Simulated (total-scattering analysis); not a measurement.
# Picking out the neighbours of Ge in liquid 55GeO₂–17CaO–28Al₂O₃ (mol %)

The sample is liquid 55GeO₂–17CaO–28Al₂O₃ (mol %) at 2200 K, 999 atoms in a periodic box. The method: classical molecular dynamics, Morse and Coulomb pair potential with partial charges (Pedone, Malavasi, Menziani, Cormack and Segre, J. Phys. Chem. B 110, 11780 (2006)). The density is 3.44 g/cm³. All curves are averages over 8.0 ps. How it was made: 999 atoms placed at random at 3.26 g/cm³, melted at 4000 K for 8 ps, cooled at 100 K/ps. Whether it lies above its melting point isn't tested. F(Q) was worked out twice from the same atoms, with all Ge as ⁷⁰Ge and as ⁷³Ge.

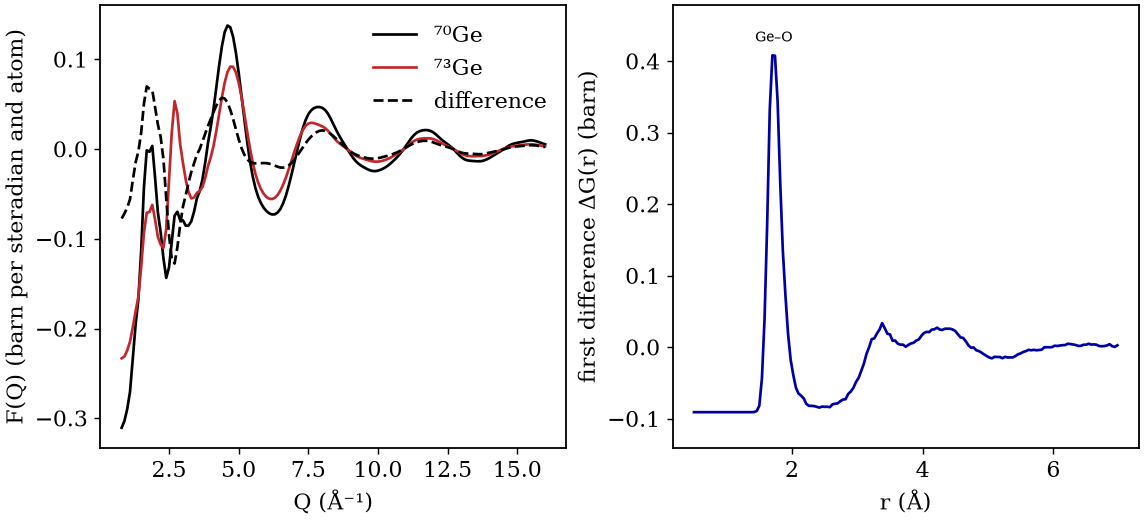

⁷⁰Ge scatters neutrons with a length of 10.00 fm, ⁷³Ge with 5.02 fm. All other atoms scatter as before, so in the difference of the two F(Q) every pair without Ge cancels. What is left weighs Ge–O with 64 %, Ge–Ge with 22 %, Al–Ge with 10 % and Ca–Ge with 4 %. The right panel shows the same difference by distance, taken straight from the pair functions: a peak at 1.72 Å for Ge–O.

Unless a measurement is named, the values are calculated.

Measured cost: 4.3 min on 1 thread of Arm Neoverse V1, shared host (LAMMPS, dynamics of 43113 steps in all, Ca49Al166Ge162O622, 999 atoms).
